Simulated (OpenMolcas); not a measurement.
## Multiconfigurational calculation, with input and output: Os³⁺

System: Os³⁺.
Method: state-averaged MS-RASPT2, IPEA shift 0, imaginary shift 0.1 hartree, closed shells 5s correlated, active space 11 electrons in the shells 5p 5d; RAS1 5p with at most 2 holes, basis ANO-RCC-VTZP, DKH2 scalar Hamiltonian, spin-orbit coupling by RASSI with atomic mean-field integrals (OpenMolcas).

### Input file
```
&GATEWAY
Coord
1

Os 0.0 0.0 0.0
Basis=ANO-RCC-VTZP
Group=XYZ
NoMove
AngMom=0.0 0.0 0.0
AMFI
&SEWARD
&RASSCF
FileOrb=start.orb
Symmetry=1
Spin=6
nActEl=5 0 0
Inactive=15 19
Ras2=5 0
CIRoot=1 1 1
SDav=1
CIMx=300
Iter=120 100
PrWF=0.3
OrbListing=Nothing
MaxOrb=0
Atom
>>> COPY $Project.JobIph JOBPRE
&RASSCF
FileOrb=start.orb
Symmetry=1
Spin=6
nActEl=11 2 0
Inactive=15 16
Ras1=0 3
Ras2=5 0
CIRoot=1 1 1
SDav=31
CIMx=300
Iter=120 100
PrWF=0.3
OrbListing=Nothing
MaxOrb=0
Thrs=2.0e-7 1.0e-1 5.0e-4
Atom
>>> COPY $Project.JobIph JOB001
&RASSCF
FileOrb=start.orb
Symmetry=1
Spin=4
nActEl=11 2 0
Inactive=15 16
Ras1=0 3
Ras2=5 0
CIRoot=24 24 1
SDav=234
CIMx=300
Iter=120 100
PrWF=0.3
OrbListing=Nothing
MaxOrb=0
Thrs=2.0e-7 1.0e-1 5.0e-4
Atom
>>> COPY $Project.JobIph JOB002
&RASSCF
FileOrb=start.orb
Symmetry=1
Spin=2
nActEl=11 2 0
Inactive=15 16
Ras1=0 3
Ras2=5 0
CIRoot=75 75 1
SDav=465
CIMx=300
Iter=120 100
PrWF=0.3
OrbListing=Nothing
MaxOrb=0
Thrs=2.0e-7 1.0e-1 5.0e-4
Atom
>>> COPY $Project.JobIph JOB003
&RASSI
NrOfJobIphs=3 1 24 75
1
1 2 3 4 5 6 7 8 9 10 11 12 13 14 15 16 17 18 19 20 21 22 23 24
1 2 3 4 5 6 7 8 9 10 11 12 13 14 15 16 17 18 19 20 21 22 23 24 25 26 27
28 29 30 31 32 33 34 35 36 37 38 39 40 41 42 43 44 45 46 47 48 49 50 51
52 53 54 55 56 57 58 59 60 61 62 63 64 65 66 67 68 69 70 71 72 73 74 75
IphNames
JOB001
JOB002
JOB003
EJob
SpinOrbit
DIPRint=1.0
SOCoupling=1000.0
Subsets=2
MEES
Property=10
'ANGMOM' 1 'ANGMOM' 2 'ANGMOM' 3 'MLTPL  1' 1 'MLTPL  1' 2 'MLTPL  1' 3
'AMFI' 1 'AMFI' 2 'AMFI' 3 'MLTPL  2' 6
SOProperty=3
'ANGMOM' 1 'ANGMOM' 2 'ANGMOM' 3
>>> COPY JOB001 $Project.JobIph
&CASPT2
Multistate=1 1
Frozen=14 16
IPEA=0.0
Imaginary=0.1
MaxIter=60
WThr=0.0 0.3 0.05
PrWF=0.5
NoMix
>>> COPY JOB002 $Project.JobIph
&CASPT2
Multistate=24 1 2 3 4 5 6 7 8 9 10 11 12 13 14 15 16 17 18 19 20 21 22
23 24
Frozen=14 16
IPEA=0.0
Imaginary=0.1
MaxIter=60
WThr=0.0 0.3 0.05
PrWF=0.5
NoMix
>>> COPY JOB003 $Project.JobIph
&CASPT2
Multistate=75 1 2 3 4 5 6 7 8 9 10 11 12 13 14 15 16 17 18 19 20 21 22
23 24 25 26 27 28 29 30 31 32 33 34 35 36 37 38 39 40 41 42 43 44 45 46
47 48 49 50 51 52 53 54 55 56 57 58 59 60 61 62 63 64 65 66 67 68 69 70
71 72 73 74 75
NoMult
Frozen=14 16
IPEA=0.0
Imaginary=0.1
MaxIter=60
WThr=0.0 0.3 0.05
PrWF=0.5
NoMix
```

The file start.orb holds starting orbitals from an earlier step. A driver script formed the levels outside the program, from RASSI's spin-orbit matrix and the CASPT2 energies (for multi-state variants, the effective Hamiltonian), averaged over the components of each term or state. The log and the time are those of the CASPT2 step.

Hardware: 1 CPU thread, shared host.

Run as:
```bash
OMP_NUM_THREADS=1 MOLCAS_MEM=1689 MOLCAS_PROJECT=a pymolcas a.inp > a.log  # once for each step of the input, in one work folder
```

### Output (extracts)
```
--- CASPT2 ---
Orbital specifications:
      -----------------------

      Symmetry species                           1   2
                                                ag  au
      Frozen orbitals                           14  16
      Inactive orbitals                          1   0
      Active orbitals                            5   3
      Secondary orbitals                        31  34
      Deleted orbitals                           0   0
      Number of basis functions                 51  53
Type of calculation                        SS-CASPT2
      Fock operator                              state-specific
      IPEA shift                                 0.00
      Real shift                                 0.00
      Imaginary shift                            0.10
      The input orbitals will be transformed to quasi-canonical
Reference energy:      -17235.8562239190
      E2 (Non-variational):      -0.2937094438
      Shift correction:          -0.0001128570
      E2 (Variational):          -0.2938223008
      Total energy:          -17236.1500462198
      Residual norm:              0.0000001355
      Reference weight:           0.95247
      Contributions to the CASPT2 correlation energy
      Active & Virtual Only:         -0.2430736311
      One Inactive Excited:          -0.0466381165
      Two Inactive Excited:          -0.0039976962
::    CASPT2 Root  1     Total energy: -17236.15004622
--- CASPT2 ---
Orbital specifications:
      -----------------------

      Symmetry species                           1   2
                                                ag  au
      Frozen orbitals                           14  16
      Inactive orbitals                          1   0
      Active orbitals                            5   3
      Secondary orbitals                        31  34
      Deleted orbitals                           0   0
      Number of basis functions                 51  53
Type of calculation                        MS-CASPT2
      Fock operator                              state-specific
      IPEA shift                                 0.00
      Real shift                                 0.00
      Imaginary shift                            0.10
      The input orbitals will be transformed to quasi-canonical
Reference energy:      -17235.7371881248
      E2 (Non-variational):      -0.3129754542
      Shift correction:          -0.0002444291
      E2 (Variational):          -0.3132198832
      Total energy:          -17236.0504080080
      Residual norm:              0.0000004608
      Reference weight:           0.94438
      Contributions to the CASPT2 correlation energy
      Active & Virtual Only:         -0.2621502915
      One Inactive Excited:          -0.0468102588
      Two Inactive Excited:          -0.0040149039
Reference energy:      -17235.7371881248
      E2 (Non-variational):      -0.3129842002
      Shift correction:          -0.0002461587
      E2 (Variational):          -0.3132303588
      Total energy:          -17236.0504184836
      Residual norm:              0.0000006456
      Reference weight:           0.94434
      Contributions to the CASPT2 correlation energy
      Active & Virtual Only:         -0.2621589478
      One Inactive Excited:          -0.0468103488
      Two Inactive Excited:          -0.0040149037
::    CASPT2 Root  1     Total energy: -17236.05040801
::    CASPT2 Root  2     Total energy: -17236.05041848
::    CASPT2 Root  3     Total energy: -17236.05042182
::    CASPT2 Root  4     Total energy: -17236.05041417
::    CASPT2 Root  5     Total energy: -17236.05041423
::    CASPT2 Root  6     Total energy: -17236.05042803
::    CASPT2 Root  7     Total energy: -17236.05041393
::    CASPT2 Root  8     Total energy: -17236.05044703
::    CASPT2 Root  9     Total energy: -17236.05041175
::    CASPT2 Root 10     Total energy: -17236.03532779
::    CASPT2 Root 11     Total energy: -17236.03532779
::    CASPT2 Root 12     Total energy: -17236.03532779
::    CASPT2 Root 13     Total energy: -17236.03256383
::    CASPT2 Root 14     Total energy: -17236.03255699
::    CASPT2 Root 15     Total energy: -17236.03255324
::    CASPT2 Root 16     Total energy: -17236.03255322
::    CASPT2 Root 17     Total energy: -17236.03257241
::    CASPT2 Root 18     Total energy: -17235.98467052
::    CASPT2 Root 19     Total energy: -17235.98466858
::    CASPT2 Root 20     Total energy: -17235.98468136
::    CASPT2 Root 21     Total energy: -17235.98470721
::    CASPT2 Root 22     Total energy: -17235.98467844
::    CASPT2 Root 23     Total energy: -17235.98468307
::    CASPT2 Root 24     Total energy: -17235.98468063
::    MS-CASPT2 Root  1     Total energy: -17236.05066859
::    MS-CASPT2 Root  2     Total energy: -17236.05048725
::    MS-CASPT2 Root  3     Total energy: -17236.05044870
::    MS-CASPT2 Root  4     Total energy: -17236.05042477
::    MS-CASPT2 Root  5     Total energy: -17236.05040609
::    MS-CASPT2 Root  6     Total energy: -17236.05039038
--- CASPT2 ---
Orbital specifications:
      -----------------------

      Symmetry species                           1   2
                                                ag  au
      Frozen orbitals                           14  16
      Inactive orbitals                          1   0
      Active orbitals                            5   3
      Secondary orbitals                        31  34
      Deleted orbitals                           0   0
      Number of basis functions                 51  53
Type of calculation                        SS-CASPT2
      Fock operator                              state-specific
      IPEA shift                                 0.00
      Real shift                                 0.00
      Imaginary shift                            0.10
      The input orbitals will be transformed to quasi-canonical
Reference energy:      -17235.6820077134
      E2 (Non-variational):      -0.3213101483
      Shift correction:          -0.0001470599
      E2 (Variational):          -0.3214572082
      Total energy:          -17236.0034649216
      Residual norm:              0.0000001248
      Reference weight:           0.94551
      Contributions to the CASPT2 correlation energy
      Active & Virtual Only:         -0.2710111787
      One Inactive Excited:          -0.0462738527
      Two Inactive Excited:          -0.0040251169
Reference energy:      -17235.6820077134
      E2 (Non-variational):      -0.3213107653
      Shift correction:          -0.0001474203
      E2 (Variational):          -0.3214581856
      Total energy:          -17236.0034658990
      Residual norm:              0.0000001418
      Reference weight:           0.94550
      Contributions to the CASPT2 correlation energy
      Active & Virtual Only:         -0.2710118103
      One Inactive Excited:          -0.0462738382
      Two Inactive Excited:          -0.0040251168
::    CASPT2 Root  1     Total energy: -17236.00346492
::    CASPT2 Root  2     Total energy: -17236.00346590
::    CASPT2 Root  3     Total energy: -17236.00346454
::    CASPT2 Root  4     Total energy: -17236.00346192
::    CASPT2 Root  5     Total energy: -17236.00346083
::    CASPT2 Root  6     Total energy: -17236.00345870
::    CASPT2 Root  7     Total energy: -17236.00346594
::    CASPT2 Root  8     Total energy: -17236.00347084
::    CASPT2 Root  9     Total energy: -17236.00346682
::    CASPT2 Root 10     Total energy: -17236.00346106
::    CASPT2 Root 11     Total energy: -17236.00346668
::    CASPT2 Root 12     Total energy: -17236.00346371
::    CASPT2 Root 13     Total energy: -17236.00346596
::    CASPT2 Root 14     Total energy: -17235.99176932
::    CASPT2 Root 15     Total energy: -17235.99177943
::    CASPT2 Root 16     Total energy: -17235.99177948
::    CASPT2 Root 17     Total energy: -17235.99177898
::    CASPT2 Root 18     Total energy: -17235.99177397
::    CASPT2 Root 19     Total energy: -17235.98558003
::    CASPT2 Root 20     Total energy: -17235.98555449
::    CASPT2 Root 21     Total energy: -17235.98554884
::    CASPT2 Root 22     Total energy: -17235.98558315
::    CASPT2 Root 23     Total energy: -17235.98558281
::    CASPT2 Root 24     Total energy: -17235.98558628
::    CASPT2 Root 25     Total energy: -17235.98556633
::    CASPT2 Root 26     Total energy: -17235.97060780
::    CASPT2 Root 27     Total energy: -17235.97061768
::    CASPT2 Root 28     Total energy: -17235.97061962
::    CASPT2 Root 29     Total energy: -17235.97061949
::    CASPT2 Root 30     Total energy: -17235.97060014
```

### Spin-orbit levels, grouped by J and assigned (the lowest 15)

| Configuration | Level | E (cm⁻¹) | LS purity (%) | Landé g |
| --- | --- | --- | --- | --- |
| 5d⁵ | ⁶S₅/₂ | 0 | 87 | 1.947 |
| 5d⁵ | J = 5/2 (even, mixed) | 16,730 | 29 | 1.051 |
| 5d⁵ | ⁴G₇/₂ | 21,150 | 67 | 1.079 |
| 5d⁵ | J = 3/2 (even, mixed) | 21,710 | 46 | 1.387 |
| 5d⁵ | ⁴G₁₁/₂ | 22,240 | 83 | 1.236 |
| 5d⁵ | J = 5/2 (even, mixed) | 22,300 | 45 | 1.046 |
| 5d⁵ | ⁴G₉/₂ | 23,010 | 87 | 1.171 |
| 5d⁵ | ⁴P₁/₂ | 24,410 | 62 | 1.743 |
| 5d⁵ | ⁴D₇/₂ | 27,170 | 70 | 1.316 |
| 5d⁵ | J = 5/2 (even, mixed) | 29,090 | 39 | 1.298 |
| 5d⁵ | ⁴D₁/₂ | 30,620 | 66 | 0.872 |
| 5d⁵ | J = 3/2 (even, mixed) | 31,740 | 45 | 1.347 |
| 5d⁵ | ²I₁₁/₂ | 32,280 | 75 | 0.985 |
| 5d⁵ | J = 7/2 (even, mixed) | 33,660 | 30 | 1.120 |
| 5d⁵ | J = 3/2 (even, mixed) | 34,630 | 47 | 0.720 |

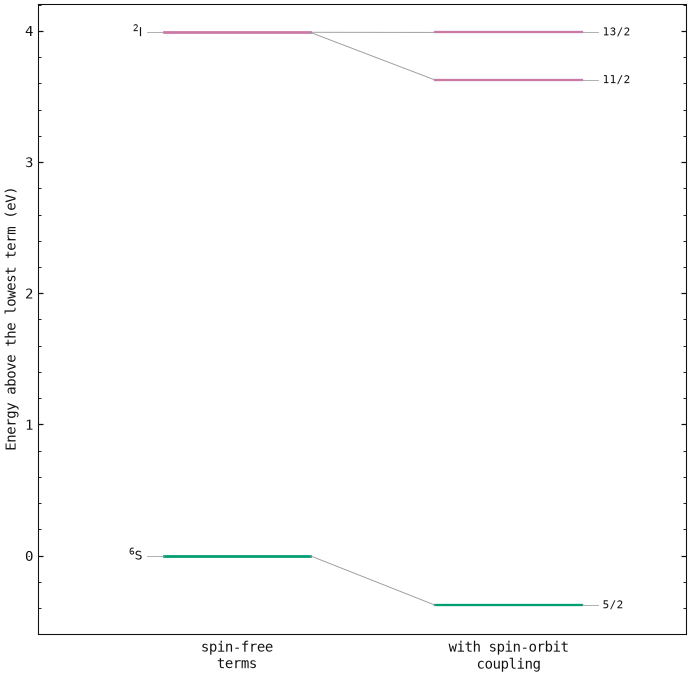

*Terms of Os IV (Os³⁺) without and with spin-orbit coupling; numbers at the right are J.*

⁶S (at 0) gives the one level J = 5/2; ²I (at 3.99 eV) splits over 0.364 eV into J = 11/2, 13/2 from the bottom up (normal). The ground level lies 0.378 eV below the lowest term.

### Summary

- outcome: converged
- lowest level: 5d⁵ ⁶S₅/₂
- first excited level: 5d⁵ J = 5/2 (even, mixed, level 2), 16,728 cm⁻¹
- energy of the lowest spin-free term: −17236.15005 hartree
- energy of the lowest spin-orbit level: −17236.16394 hartree
- CASPT2 correlation energy: −0.2938 hartree
- largest spread among components of a term: 93.0 cm⁻¹
- lowest reference weight: 0.923
- wall time: 69 s

### Remarks

The components of ⁴G, which symmetry makes degenerate, are split by 93 cm⁻¹ in CASPT2, and those of 1 more by over 50 cm⁻¹. This is an artefact; the levels of such states rest on averages and are uncertain by about as much. Limits: large blocks without multistate coupling; extra active shells serve correlation only, their own levels not computed; levels of higher terms that fall inside the range are not drawn.
